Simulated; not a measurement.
# Run report: SiC, single-point calculation

- system: SiC (P6₃mc, 8 atoms in the cell)
- method: DFT, PBE, plane waves, PAW, no spin polarisation

The structure derives from a Materials Project entry.

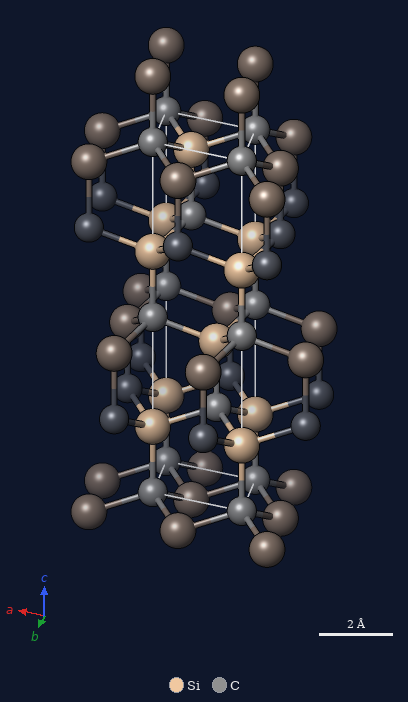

Figure 1. The structure as given in the input (ball-and-stick view of the cell of the calculation, seen at an oblique angle; neighbours outside the cell are drawn fainter).

## The input
```yaml
crystal:
  lattice:
    - [3.07569415, 0.0, 0.0]
    - [-1.53784707, 2.66362927, 0.0]
    - [0.0, 0.0, 10.07064648]
  atoms:
    - { symbol: Si, position: [0.66666667, 0.33333333, 0.93784198] }
    - { symbol: Si, position: [0.33333333, 0.66666667, 0.43784198] }
    - { symbol: Si, position: [0.0, 0.0, 0.68789438] }
    - { symbol: Si, position: [0.0, 0.0, 0.18789438] }
    - { symbol: C, position: [0.66666667, 0.33333333, 0.74980259] }
    - { symbol: C, position: [0.33333333, 0.66666667, 0.24980259] }
    - { symbol: C, position: [0.0, 0.0, 0.50046005] }
    - { symbol: C, position: [0.0, 0.0, 0.00046005] }
basis:
  ecutwfc: 420
kpoints:
  mp_grid: { grid: [6, 6, 2] }
hamiltonian:
  xc: pbe
scf:
  occupations: { method: gaussian, width: 0.1 }
output:
  forces: true
  stress: true
  eigenvalues: true
```

Machine: 4 threads of Arm Neoverse V2, 24 GiB of memory available, shared host.

Launch command:
```bash
dft run input.yaml --threads 4 --pin off --max-ram 8192MiB --backend cpu --events-out ev --progress --plain --runs-dir out
```

## The program's output
```
Engine: dft, aarch64-unknown-linux-gnu
Pseudopotentials: kind: paw
Pseudopotential: Si, paw, valence charge 4, recommended cutoff 420 eV (normal), Si.paw
Pseudopotential: C, paw, valence charge 4, recommended cutoff 420 eV (normal), C.paw
Functional definition: PBE
  parameter kappa = 0.804
  parameter beta = 0.06672455060314922
  exchange = pbe_x(kappa = kappa, mu = beta*pi^2/3)
  correlation = pbe_c(beta = beta)
Crystal: 8 atoms, lattice volume = 82.504 Å³
Basis set: ecut = 420 eV, 1605 PW (Γ), exchange–correlation on 48×48×144 points (8 copies of the dense FFT grid, shifted against one another)
Bands: 24, of which v1, the nominal top of the filled ones, is band 16 counted from 1 (15 counted from 0)
Symmetry: 12 space group operations
Space group: P63mc (ITA 186), of the structure as read, at distance tolerance 4.4e-5 Å
k-points: 14 of 72
Non-local potential: Si, projectors of the file, l = 0: 2, l = 1: 2, l = 2: 2
Non-local potential: C, projectors of the file, l = 0: 2, l = 1: 2, l = 2: 1
PAW form: soft (Blöchl's): semilocal exchange-correlation on the pseudo side does not see the compensation charge
PAW one-centre angular grid: Si, 110 points (default); XC on 64 Gauss nodes
PAW one-centre angular grid: C, 110 points (default); XC on 64 Gauss nodes
Initial density: superposition of atomic densities (neutral atoms: chi_scale 0, normalization atom), corrected by the library's trained network
Initial wavefunctions: pseudopotential atomic-orbital guess
Functional: x = pbe(κ = 0.804, μ = 0.2195149727645171), c = pbe(β = 0.06672455060314922)
SCF iter   1: F=—  HF=-3548.606007 eV  |F-HF|=—  |Δ(HF+E_count)|=         —  Δρ=2.49e-3  dr2=5.24e-3  ethr=1.77e-3  ⟨swp⟩=6.1  Hψ=1881  notcnv=0
preconditioner: auto → none  [insulator: Δε(μ)=2.199 eV  Ē_g=11.968 eV  σ=0.100 eV  W_gap=1.00  n_scr=6 (ndim 8)  ℏωp=23.1 eV  f_vac=0.000  D(μ)=0.00/eV (n_scr^D=0)  ε∞_Penn≈4.7]
SCF iter   2: F=—  HF=-3548.605985 eV  |F-HF|=—  |Δ(HF+E_count)|=   2.18e-5  Δρ=7.46e-4  dr2=2.10e-4  ethr=1.64e-5  ⟨swp⟩=2.3  Hψ=639  notcnv=0  defer=2
SCF iter   3: F=—  HF=-3548.606195 eV  |F-HF|=—  |Δ(HF+E_count)|=   2.10e-4  Δρ=3.03e-4  dr2=3.14e-5  ethr=6.57e-7  ⟨swp⟩=2.4  Hψ=532  notcnv=0
automatic band count: iteration 3 solves 22 bands in place of 24: the levels show a gap, and the empty bands left out lie too high to hold charge; the band table lists the bands solved (type scf.n_extra_bands for more)
SCF iter   4: F=—  HF=-3548.606167 eV  |F-HF|=—  |Δ(HF+E_count)|=   2.88e-5  Δρ=5.05e-5  dr2=4.32e-6  ethr=9.80e-8  ⟨swp⟩=2.1  Hψ=518  notcnv=0
SCF iter   5: F=—  HF=-3548.606167 eV  |F-HF|=—  |Δ(HF+E_count)|=   6.87e-9  Δρ=1.62e-5  dr2=1.71e-7  ethr=1.35e-8  ⟨swp⟩=2.0  Hψ=443  notcnv=0
SCF iter   6: F=-3548.606167 eV  HF=-3548.606167 eV  |F-HF|=9.24e-9  |Δ(HF+E_count)|=   2.22e-7  Δρ=3.63e-6  dr2=6.72e-9  ethr=3.13e-10  ⟨swp⟩=7.1  Hψ=1361  notcnv=0
SCF 1 converged in 6 iterations: F = -3548.606167 eV  dr2 = 6.72e-9
  greatest PAW one-centre occupation: 0.646 electrons in one spin orbital (limit 2), on the C atom at site 5 (counted from 0), in its partial waves of l = 0
```

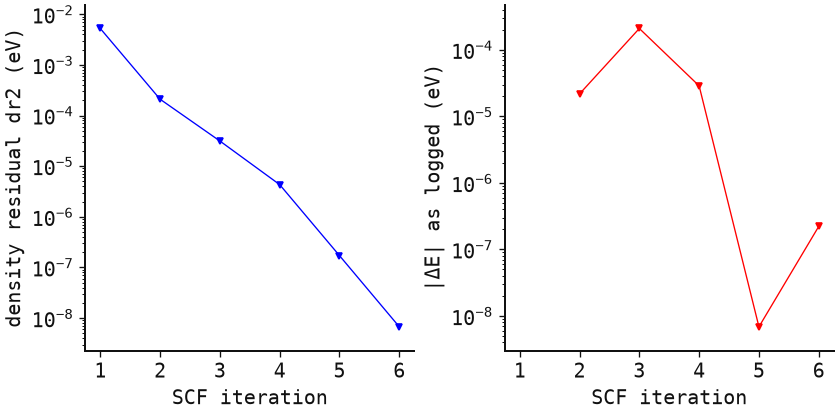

Figure 2. Convergence of the self-consistent field: density residual dr2 and size of the energy change against the SCF iteration. The residual falls at every step.

```
SCF converged after 6 iterations
Free energy (F): -3548.606167 eV
Harris-Foulkes:  -3548.606167 eV  (|F-HF|=9.24e-9)
Internal energy: -3548.606167 eV  (E = F + TS)
E sigma→0 (E₀):  -3548.606167 eV
Fermi energy:    10.702786 eV
--- Per-component energies (eV) ---
  E_band       = 115.888670
  E_kinetic    = 543.757527
  E_local      = -418.624141  (includes V_loc(G=0)·N_el)
  E_nonlocal   = 207.466825
  E_hartree    = 129.035096
  E_xc         = -422.298961
  E_vxc        = -437.858309  (∫ρ·V_xc dr)
  E_paw        = -2448.421260  (= ΣΔE_a)
  E_vpaw       = -36.923222  (= ΣTr[D̂ρ^β])
  E_aug_tail   = 0.000057  (compensation charges beyond the density's cutoff)
  E_ewald      = -1139.521310
  E_smearing   = -0.000000  (= −TS)
  E_closure    = 0.000000  (closes the sum)
  Σ components = -3548.606167   (vs F -3548.606167, Δ=0.00e0)
--- Forces (eV/Å), atoms counted from 1 ---
  atom   1  Si    -0.00000000     0.00000000     0.00038559
  atom   2  Si     0.00000000    -0.00000000     0.00038559
  atom   3  Si     0.00000000    -0.00000000     0.00670423
  atom   4  Si    -0.00000000     0.00000000     0.00670423
  atom   5  C      0.00000000     0.00000000    -0.00121425
  atom   6  C     -0.00000000     0.00000000    -0.00121425
  atom   7  C     -0.00000000     0.00000000    -0.00588394
  atom   8  C      0.00000000    -0.00000000    -0.00588394
  max |Σ_I F_I| component: 1.67e-5 eV/Å
--- Stress (GPa, compression-positive) ---
        4.025749       0.000000       0.000000
        0.000000       4.025749       0.000000
        0.000000       0.000000       3.753040
  P = ⅓ Tr σ = 3.9348 GPa (39.348 kbar)
--- Band table (eV; the first three rows and the last of 14) ---
  k-point 0: bands = ["-5.9167", "-4.7368", "-4.6998", "-2.3391", "0.9610", "5.2022", "5.2434", "8.4044", "8.4044", "8.8657", "8.8657", "9.0079", "9.0079", "9.5392", "9.5917", "9.5917", "14.6998", "15.2785", "15.8932", "15.9238", "16.5819", "16.5819"]
  k-point 1: bands = ["-5.6115", "-5.6115", "-3.3600", "-3.3600", "2.4734", "2.4734", "8.0449", "8.0449", "8.5483", "8.5483", "8.5483", "8.5483", "9.3852", "9.3852", "9.3852", "9.3852", "14.9083", "14.9083", "16.3668", "16.3668", "16.6704", "16.6704"]
  k-point 2: bands = ["-5.4359", "-4.2733", "-4.2338", "-1.9397", "1.3956", "5.2189", "5.2856", "6.2957", "7.1558", "7.3048", "7.6721", "8.0620", "8.3657", "8.4272", "9.2060", "9.3454", "14.3729", "15.0598", "15.3370", "16.4075", "16.7456", "17.0469"]
  k-point 13: bands = ["-1.3047", "-1.3047", "-1.2273", "-1.2273", "2.2154", "2.2154", "2.5268", "2.5268", "3.8393", "3.8393", "4.5641", "4.5641", "6.8363", "6.8363", "7.1386", "7.1386", "12.8315", "12.8315", "16.2794", "16.2794", "16.3094", "16.3094"]
```

## Key numbers

- outcome: converged
- space group (tolerance 0.01 Å): P6₃mc (186)
- electrons treated: 32
- free energy: −3548.6062 eV
- Fermi energy: 10.703 eV
- gap on the k-point mesh: 2.22 eV
- pressure: 3.93 GPa
- largest force (length of the vector): 0.007 eV/Å
- wall time: 0.73 s (CPU time 2.4 s)
- peak memory: 0.32 GiB

## Notes

These settings are looser than, or depart from, a standard set-up, so the numbers are not reference values for this system. The k-point mesh is coarse (a preliminary or cheap run), so energies and forces are approximate.
